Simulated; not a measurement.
**EuPd2Si2: geometry relaxation (part 1 of 2)**

EuPd2Si2 (I4/mmm, 5 atoms in the cell), computed with DFT PBE+U, scalar-relativistic, plane waves, PAW, Ueff = 6 eV on Eu f, spin-polarised.

The structure derives from a Materials Project entry. Figures and captions count atoms from 1; the log counts them from 0 in places.

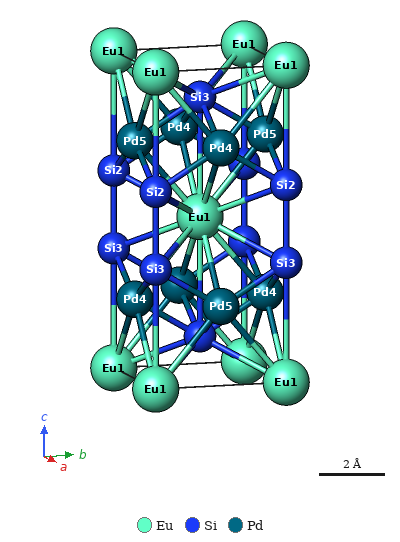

*The input geometry (ball-and-stick view of the cell 2 times as large as that of the calculation, set on its symmetry axes, seen slightly off an axis; atoms are numbered from 1 in the order of the input).*

Input file:
```yaml
crystal:
  lattice:
    - [-2.1358539536, 2.1358539536, 5.0062897258]
    - [2.1358539536, -2.1358539536, 5.0062897258]
    - [2.1358539536, 2.1358539536, -5.0062897258]
  atoms:
    - { symbol: Eu, position: [0.0, 0.0, 0.0], spin: 7.58 }
    - { symbol: Si, position: [0.6226737693, 0.6226737693, 0.0] }
    - { symbol: Si, position: [0.3773262307, 0.3773262307, 0.0] }
    - { symbol: Pd, position: [0.25, 0.75, 0.5] }
    - { symbol: Pd, position: [0.75, 0.25, 0.5] }
basis:
  ecutwfc: 420
  ecutrho_ratio: 4
kpoints:
  mp_grid: { grid: [6, 6, 6] }
hamiltonian:
  xc: pbe
  hubbard:
    sites:
      - { species: Eu, l: f, u_eff: 6.0, starting_ns: start.occupation_matrices }
    ns_hold: { iters: 6 }
scf:
  occupations: { method: gaussian, width: 0.05 }
  lower_state_search: "off"
output:
  forces: true
  stress: true
  eigenvalues: true
  populations: true
magnetization:
  spin_polarized: true
relax:
  f_tol: 0.01
  max_steps: 40
  cell: { stress_tol: 0.1, fix: [volume] }
```

Machine: 4 threads of Intel Xeon @ 2.70GHz, 189 GiB of memory available, shared host.

Launched with:
```bash
dft run input.yaml --threads 4 --pin off --max-ram 10240MiB --backend cpu --events-out ev --progress --plain --runs-dir out
```

The program's output:
```
Eu: projections on atomic orbitals take those of the free atom [Kr 4d10] 4f7 5s2 5p6 5d0 6s2, of charge +0.00 (hamiltonian.pseudopotentials.projection_atoms); the dataset's partial waves leave at most 1.0e-3 of an orbital's norm unspanned inside its sphere
Si: projections on atomic orbitals take those of the free atom [Ne] 3s2 3p2, of charge +0.00 (hamiltonian.pseudopotentials.projection_atoms); the dataset's partial waves leave at most 6.1e-8 of an orbital's norm unspanned inside its sphere
Pd: projections on atomic orbitals take those of the free atom [Ar 3d10] 4s2 4p6 4d10, of charge +0.00 (hamiltonian.pseudopotentials.projection_atoms); the dataset's partial waves leave at most 1.0e-5 of an orbital's norm unspanned inside its sphere
hamiltonian.hubbard.sites[].starting_ns: atoms 0 take their starting occupation matrices from start.occupation_matrices, whose run converged (SHA-256 )
Engine: dft, x86_64-unknown-linux-gnu
Pseudopotentials: kind: paw
Pseudopotential: Eu, paw, valence charge 17, recommended cutoff 420 eV (normal), Eu.paw
Pseudopotential: Si, paw, valence charge 4, recommended cutoff 420 eV (normal), Si.paw
Pseudopotential: Pd, paw, valence charge 18, recommended cutoff 420 eV (normal), Pd.paw
Functional definition: PBE
  parameter kappa = 0.804
  parameter beta = 0.06672455060314922
  exchange = pbe_x(kappa = kappa, mu = beta*pi^2/3)
  correlation = pbe_c(beta = beta)
Crystal: 5 atoms, lattice volume = 91.352 Å³
Basis set: ecut = 420 eV, 1769 PW (Γ), exchange–correlation on 80×80×80 points (8 copies of the dense FFT grid, shifted against one another)
Bands: 42, of which v1, the nominal top of the filled ones, is band 31 counted from 1 (30 counted from 0)
Symmetry: 16 space group operations
Space group: I4/mmm (ITA 139), of the structure as read, at distance tolerance 4.5e-5 Å
Magnetic group: BNS 139.531 (UNI 1191), of the structure as read, at distance tolerance 4.5e-5 Å
k-points: 30 of 216
Non-local potential: Eu, projectors of the file, l = 0: 3, l = 1: 2, l = 2: 2, l = 3: 3
Non-local potential: Si, projectors of the file, l = 0: 2, l = 1: 2, l = 2: 2
Non-local potential: Pd, projectors of the file, l = 0: 2, l = 1: 2, l = 2: 2, l = 3: 1
PAW form: soft (Blöchl's): semilocal exchange-correlation on the pseudo side does not see the compensation charge
PAW one-centre angular grid: Eu, 590 points (default); XC on 64 Gauss nodes
PAW one-centre angular grid: Si, 110 points (default); XC on 64 Gauss nodes
PAW one-centre angular grid: Pd, 590 points (default); XC on 64 Gauss nodes
Initial density: superposition of atomic densities (chi_scale 0.1, normalization cell)
Starting moments: Σ|m| = 7.58 μB on 1 of 5 sites
Initial wavefunctions: pseudopotential atomic-orbital guess
Functional: x = pbe(κ = 0.804, μ = 0.2195149727645171), c = pbe(β = 0.06672455060314922)
SCF iter   1: F=—  HF=-23995.603779 eV  |F-HF|=—  |Δ(HF+E_count)|=         —  Δρ=2.31e-1 (↑2.31e-1 ↓1.86e-1)  dr2=8.23e1  dr2_m=2.62e1  M=7.544 μB ∫|m|=7.959 μB  β_m=1.00  ethr=3.10e-3  ⟨swp⟩=6.8  Hψ=10032  notcnv=0
preconditioner: auto → Kerker (q_TF=auto, 2.551 Å⁻¹)  [metal: Δε(μ)=0.048 eV  Ē_g=9.339 eV  σ=0.050 eV  W_gap=0.47  n_scr=32 (ndim 8)  ℏωp=25.5 eV  f_vac=0.000  D(μ)=1.88/eV (n_scr^D=10)]
spin=Collinear: Kerker preconditioning applied to the charge; magnetization (m = ρ↑ − ρ↓) channel mixes plain (no charge-response kernel on spin).
SCF iter   2: F=—  HF=-23980.636251 eV  |F-HF|=—  |Δ(HF+E_count)|=    1.50e1  Δρ=4.24e-2 (↑4.24e-2 ↓2.88e-2)  dr2=4.26e0  dr2_m=5.46e-1  M=7.219 μB ∫|m|=7.351 μB  β_m=1.00  ethr=3.10e-3  ⟨swp⟩=4.1  Hψ=6603  notcnv=0  defer=231
SCF iter   3: F=—  HF=-23982.671787 eV  |F-HF|=—  |Δ(HF+E_count)|=    2.04e0  Δρ=1.95e-2 (↑1.95e-2 ↓1.39e-2)  dr2=9.25e-1  dr2_m=3.17e-2  M=7.252 μB ∫|m|=7.292 μB  β_m=1.00  ethr=3.10e-3  ⟨swp⟩=2.9  Hψ=3553  notcnv=0  defer=233
SCF iter   4: F=—  HF=-23984.585615 eV  |F-HF|=—  |Δ(HF+E_count)|=    1.91e0  Δρ=1.68e-2 (↑1.68e-2 ↓6.47e-3)  dr2=3.72e-1  dr2_m=5.57e-2  M=7.156 μB ∫|m|=7.178 μB  β_m=0.30  ethr=1.52e-3  ⟨swp⟩=4.1  Hψ=5464  notcnv=0  defer=239
SCF iter   5: F=—  HF=-23986.210827 eV  |F-HF|=—  |Δ(HF+E_count)|=    1.63e0  Δρ=4.25e-3 (↑2.82e-3 ↓4.25e-3)  dr2=3.10e-2  dr2_m=5.42e-3  M=7.219 μB ∫|m|=7.242 μB  β_m=1.00  ethr=6.10e-4  ⟨swp⟩=3.2  Hψ=4524  notcnv=0  defer=225
SCF iter   6: F=—  HF=-23986.868086 eV  |F-HF|=—  |Δ(HF+E_count)|=   6.57e-1  Δρ=2.18e-3 (↑1.83e-3 ↓2.18e-3)  dr2=1.80e-2  dr2_m=3.20e-4  M=7.226 μB ∫|m|=7.246 μB  β_m=1.00  ethr=5.08e-5  ⟨swp⟩=2.5  Hψ=4262  notcnv=0  defer=225
SCF iter   7: F=—  HF=-23987.206204 eV  |F-HF|=—  |Δ(HF+E_count)|=   3.38e-1  Δρ=2.60e-3 (↑2.60e-3 ↓8.93e-4)  dr2=3.46e-3  dr2_m=2.23e-3  M=7.217 μB ∫|m|=7.235 μB  β_m=0.30  ethr=2.95e-5  ⟨swp⟩=2.6  Hψ=4327  notcnv=0  defer=225
Mixer restart at iter 7: flushing history
SCF iter   8: F=—  HF=-23987.332789 eV  |F-HF|=—  |Δ(HF+E_count)|=         —  Δρ=1.75e-3 (↑1.75e-3 ↓8.74e-4)  dr2=1.08e-3  dr2_m=1.32e-3  M=7.219 μB ∫|m|=7.237 μB  β_m=0.30  ethr=5.67e-6  ⟨swp⟩=2.0  Hψ=4046  notcnv=0  defer=225
SCF iter   9: F=—  HF=-23987.394029 eV  |F-HF|=—  |Δ(HF+E_count)|=   6.12e-2  Δρ=1.06e-3 (↑1.06e-3 ↓8.74e-4)  dr2=2.24e-4  dr2_m=7.34e-4  M=7.222 μB ∫|m|=7.239 μB  β_m=0.30  ethr=1.78e-6  ⟨swp⟩=2.1  Hψ=3702  notcnv=0  defer=225
Mixer restart at iter 9: flushing history
spin-set hold released at iteration 9 (site moments contracting): the magnetisation degrees of freedom join the quasi-Newton model from the next iteration; the mixer history was flushed
SCF iter  10: F=—  HF=-23987.423714 eV  |F-HF|=—  |Δ(HF+E_count)|=   2.97e-2  Δρ=9.00e-4 (↑9.00e-4 ↓8.08e-4)  dr2=1.00e-4  dr2_m=5.87e-4  M=7.223 μB ∫|m|=7.240 μB  β_m=0.65  ethr=3.66e-7  ⟨swp⟩=2.5  Hψ=3897  notcnv=0  defer=225
SCF iter  11: F=—  HF=-23987.453910 eV  |F-HF|=—  |Δ(HF+E_count)|=   3.02e-2  Δρ=4.64e-4 (↑4.64e-4 ↓2.66e-4)  dr2=3.96e-5  dr2_m=1.09e-4  M=7.227 μB ∫|m|=7.243 μB  β_m=0.82  ethr=1.64e-7  ⟨swp⟩=3.0  Hψ=4926  notcnv=0  defer=225
SCF iter  12: F=—  HF=-23987.453964 eV  |F-HF|=—  |Δ(HF+E_count)|=   5.44e-5  Δρ=2.12e-4 (↑2.12e-4 ↓8.05e-5)  dr2=5.85e-5  dr2_m=5.73e-6  M=7.229 μB ∫|m|=7.245 μB  β_m=0.68  ethr=6.49e-8  ⟨swp⟩=2.0  Hψ=3848  notcnv=0  defer=225
SCF iter  13: F=—  HF=-23987.453941 eV  |F-HF|=—  |Δ(HF+E_count)|=   2.39e-5  Δρ=4.17e-5 (↑4.17e-5 ↓3.17e-5)  dr2=1.54e-6  dr2_m=8.23e-7  M=7.228 μB ∫|m|=7.245 μB  β_m=0.74  ethr=6.49e-8  ⟨swp⟩=2.0  Hψ=3183  notcnv=0  defer=225
SCF iter  14: F=—  HF=-23987.453941 eV  |F-HF|=—  |Δ(HF+E_count)|=   6.66e-7  Δρ=2.17e-5 (↑1.45e-5 ↓2.17e-5)  dr2=1.34e-6  dr2_m=6.31e-8  M=7.229 μB ∫|m|=7.245 μB  β_m=0.64  ethr=2.52e-9  ⟨swp⟩=2.0  Hψ=4017  notcnv=0  defer=225
SCF iter  15: F=—  HF=-23987.453941 eV  |F-HF|=—  |Δ(HF+E_count)|=   8.34e-8  Δρ=5.70e-6 (↑5.70e-6 ↓5.63e-6)  dr2=1.50e-7  dr2_m=5.08e-9  M=7.229 μB ∫|m|=7.245 μB  β_m=0.82  ethr=2.20e-9  ⟨swp⟩=2.2  Hψ=3161  notcnv=0  defer=225
SCF iter  16: F=-23987.453941 eV  HF=-23987.453941 eV  |F-HF|=1.20e-9  |Δ(HF+E_count)|=   2.16e-8  Δρ=1.07e-6 (↑1.07e-6 ↓1.05e-6)  dr2=3.19e-9  dr2_m=1.65e-10  M=7.229 μB ∫|m|=7.245 μB  ethr=1.64e-10  ⟨swp⟩=13.8  Hψ=12612  notcnv=0
SCF 1 converged in 16 iterations: F = -23987.453941 eV  dr2 = 3.19e-9
  greatest PAW one-centre occupation: 1.000 electrons in one spin orbital (limit 2), on the Eu atom at site 0 (counted from 0), in its partial waves of l = 0
relax step   1: F+E_penalty+E_count = -23987.45394114 eV  Δ(F+E_penalty+E_count) = +0.000e0 eV  max|allowed force component| = 1.287e-1 eV/Å  Δτ_max = 0.0000 Å  P = +0.782 GPa  Ω = 91.352 Å³  fix = [volume]  reactions: volume +0.782 GPa  (16 SCF iters, dr2 threshold 1.00e-7 eV, accepted)
Initial density: handed on by an earlier stage of this run
Starting moments: Σ|m| = 7.58 μB on 1 of 5 sites; this step starts from the density that it was given
Initial wavefunctions: those handed on with the density
iter 1 solved again at ethr=7.22e-7 eV; its pass at ethr=3.10e-3 eV (dr2=4.41e-4 eV) is discarded
SCF iter   1: F=—  HF=-23987.455377 eV  |F-HF|=—  |Δ(HF+E_count)|=         —  Δρ=5.29e-4 (↑5.02e-4 ↓5.29e-4)  dr2=3.31e-4  dr2_m=1.68e-4  M=7.210 μB ∫|m|=7.229 μB  β_m=0.30  ethr=7.22e-7  ⟨swp⟩=2.6  Hψ=13341  notcnv=0
preconditioner: auto → Kerker (q_TF=auto, 2.551 Å⁻¹)  [metal: Δε(μ)=0.025 eV  Ē_g=10.558 eV  σ=0.050 eV  W_gap=0.27  n_scr=32 (ndim 8)  ℏωp=25.5 eV  f_vac=0.000  D(μ)=2.83/eV (n_scr^D=14)]
spin=Collinear: Kerker preconditioning applied to the charge; magnetization (m = ρ↑ − ρ↓) channel mixes plain (no charge-response kernel on spin).
SCF iter   2: F=—  HF=-23987.455401 eV  |F-HF|=—  |Δ(HF+E_count)|=   2.45e-5  Δρ=3.85e-4 (↑3.61e-4 ↓3.85e-4)  dr2=1.91e-4  dr2_m=8.82e-5  M=7.209 μB ∫|m|=7.227 μB  β_m=0.65  ethr=5.42e-7  ⟨swp⟩=1.0  Hψ=2520  notcnv=0
SCF iter   3: F=—  HF=-23987.455433 eV  |F-HF|=—  |Δ(HF+E_count)|=   3.24e-5  Δρ=1.61e-4 (↑1.61e-4 ↓5.68e-5)  dr2=3.22e-5  dr2_m=6.00e-6  M=7.207 μB ∫|m|=7.225 μB  β_m=0.53  ethr=3.14e-7  ⟨swp⟩=2.0  Hψ=3830  notcnv=0
SCF iter   4: F=—  HF=-23987.455423 eV  |F-HF|=—  |Δ(HF+E_count)|=   1.08e-5  Δρ=3.43e-5 (↑3.43e-5 ↓2.45e-5)  dr2=3.95e-6  dr2_m=2.66e-7  M=7.206 μB ∫|m|=7.224 μB  β_m=0.72  ethr=5.28e-8  ⟨swp⟩=2.0  Hψ=3630  notcnv=0
SCF iter   5: F=—  HF=-23987.455422 eV  |F-HF|=—  |Δ(HF+E_count)|=   2.42e-7  Δρ=1.81e-5 (↑1.54e-5 ↓1.81e-5)  dr2=8.95e-7  dr2_m=5.01e-8  M=7.206 μB ∫|m|=7.224 μB  β_m=0.75  ethr=6.47e-9  ⟨swp⟩=2.0  Hψ=3371  notcnv=0
SCF iter   6: F=—  HF=-23987.455422 eV  |F-HF|=—  |Δ(HF+E_count)|=   1.31e-7  Δρ=5.57e-6 (↑5.57e-6 ↓3.32e-6)  dr2=9.76e-8  dr2_m=4.33e-9  M=7.206 μB ∫|m|=7.224 μB  β_m=0.81  ethr=1.47e-9  ⟨swp⟩=2.1  Hψ=3592  notcnv=0
SCF iter   7: F=-23987.455422 eV  HF=-23987.455422 eV  |F-HF|=1.54e-9  |Δ(HF+E_count)|=   4.46e-9  Δρ=2.33e-6 (↑2.33e-6 ↓1.80e-6)  dr2=1.23e-8  dr2_m=1.35e-9  M=7.206 μB ∫|m|=7.224 μB  ethr=1.60e-10  ⟨swp⟩=3.4  Hψ=8784  notcnv=0
SCF 2 converged in 7 iterations: F = -23987.455422 eV  dr2 = 1.23e-8
relax step   2: F+E_penalty+E_count = -23987.45542231 eV  Δ(F+E_penalty+E_count) = -1.481e-3 eV  max|allowed force component| = 7.941e-2 eV/Å  Δτ_max = 0.0072 Å  P = +0.900 GPa  Ω = 91.352 Å³  energy of the carried Pulay correction = -6.338e-18 eV  fix = [volume]  reactions: volume +0.900 GPa  (7 SCF iters, dr2 threshold 5.00e-7 eV, accepted)
iter 1 solved again at ethr=1.32e-6 eV; its pass at ethr=3.10e-3 eV (dr2=8.04e-4 eV) is discarded
SCF iter   1: F=—  HF=-23987.456280 eV  |F-HF|=—  |Δ(HF+E_count)|=         —  Δρ=4.39e-4 (↑3.88e-4 ↓4.39e-4)  dr2=7.98e-4  dr2_m=6.71e-5  M=7.180 μB ∫|m|=7.204 μB  β_m=0.30  ethr=1.32e-6  ⟨swp⟩=2.5  Hψ=11813  notcnv=0
preconditioner: auto → Resta (q_TF=auto, 2.551 Å⁻¹)  ε∞=6.8  [insulator: Δε(μ)=0.066 eV  Ē_g=10.565 eV  σ=0.050 eV  W_gap=0.62  n_scr=32 (ndim 8)  ℏωp=25.5 eV  f_vac=0.000  D(μ)=2.88/eV (n_scr^D=14)  ε∞_Penn≈6.8]
spin=Collinear: Resta preconditioning applied to the charge; magnetization (m = ρ↑ − ρ↓) channel mixes plain (no charge-response kernel on spin).
SCF iter   2: F=—  HF=-23987.456190 eV  |F-HF|=—  |Δ(HF+E_count)|=   9.04e-5  Δρ=2.98e-4 (↑2.95e-4 ↓2.98e-4)  dr2=3.65e-4  dr2_m=3.52e-5  M=7.179 μB ∫|m|=7.203 μB  β_m=0.62  ethr=1.31e-6  ⟨swp⟩=1.0  Hψ=2523  notcnv=0
SCF iter   3: F=—  HF=-23987.456119 eV  |F-HF|=—  |Δ(HF+E_count)|=   7.03e-5  Δρ=1.04e-4 (↑1.02e-4 ↓1.04e-4)  dr2=3.68e-5  dr2_m=2.49e-6  M=7.176 μB ∫|m|=7.200 μB  β_m=0.53  ethr=5.99e-7  ⟨swp⟩=2.0  Hψ=3555  notcnv=0
SCF iter   4: F=—  HF=-23987.456113 eV  |F-HF|=—  |Δ(HF+E_count)|=   6.48e-6  Δρ=2.55e-5 (↑2.55e-5 ↓2.35e-5)  dr2=1.09e-6  dr2_m=1.61e-7  M=7.175 μB ∫|m|=7.199 μB  β_m=0.73  ethr=6.02e-8  ⟨swp⟩=2.1  Hψ=3686  notcnv=0
SCF iter   5: F=—  HF=-23987.456113 eV  |F-HF|=—  |Δ(HF+E_count)|=   4.93e-7  Δρ=1.47e-5 (↑1.47e-5 ↓7.77e-6)  dr2=4.19e-7  dr2_m=3.54e-8  M=7.175 μB ∫|m|=7.199 μB  β_m=0.65  ethr=1.79e-9  ⟨swp⟩=2.0  Hψ=3972  notcnv=0
SCF iter   6: F=—  HF=-23987.456113 eV  |F-HF|=—  |Δ(HF+E_count)|=   1.23e-8  Δρ=6.16e-6 (↑6.16e-6 ↓3.76e-6)  dr2=6.94e-8  dr2_m=7.13e-9  M=7.175 μB ∫|m|=7.199 μB  β_m=0.57  ethr=6.87e-10  ⟨swp⟩=2.0  Hψ=3760  notcnv=0
SCF iter   7: F=—  HF=-23987.456113 eV  |F-HF|=—  |Δ(HF+E_count)|=   9.23e-9  Δρ=1.46e-6 (↑1.46e-6 ↓1.43e-6)  dr2=5.50e-9  dr2_m=5.25e-10  M=7.175 μB ∫|m|=7.199 μB  β_m=0.57  ethr=1.14e-10  ⟨swp⟩=3.5  Hψ=8549  notcnv=0
Mixer restart at iter 7: flushing history
SCF iter   8: F=—  HF=-23987.456113 eV  |F-HF|=—  |Δ(HF+E_count)|=         —  Δρ=1.24e-6 (↑1.24e-6 ↓9.60e-7)  dr2=2.14e-9  dr2_m=3.89e-10  M=7.175 μB ∫|m|=7.199 μB  β_m=0.57  ethr=9.02e-12  ⟨swp⟩=1.5  Hψ=2777  notcnv=0
SCF iter   9: F=-23987.456114 eV  HF=-23987.456114 eV  |F-HF|=1.93e-7  |Δ(HF+E_count)|=   8.39e-7  Δρ=4.53e-6 (↑4.53e-6 ↓4.80e-7)  dr2=1.95e-8  dr2_m=4.38e-9  M=7.175 μB ∫|m|=7.199 μB  ethr=3.51e-12  ⟨swp⟩=2.8  Hψ=4340  notcnv=0
SCF 3 converged in 9 iterations: F = -23987.456114 eV  dr2 = 1.95e-8
relax step   3: F+E_penalty+E_count = -23987.45611430 eV  Δ(F+E_penalty+E_count) = -6.920e-4 eV  max|allowed force component| = 5.684e-3 eV/Å  Δτ_max = 0.0096 Å  P = +1.077 GPa  Ω = 91.352 Å³  energy of the carried Pulay correction = +2.535e-17 eV  fix = [volume]  reactions: volume +1.077 GPa  (9 SCF iters, dr2 threshold 3.94e-7 eV, accepted)
Initial wavefunctions: pseudopotential atomic-orbital guess (no wavefunctions were taken with the density)
iter 1 solved again at ethr=1.44e-7 eV; its pass at ethr=3.10e-3 eV (dr2=8.80e-5 eV) is discarded
```

The PBE+U fixed-volume relaxation behind this (5 atoms in its input) took 30 s on 4 threads of Intel Xeon at 2.7 GHz. The machine was shared, so the time is rough. The program was a development build.
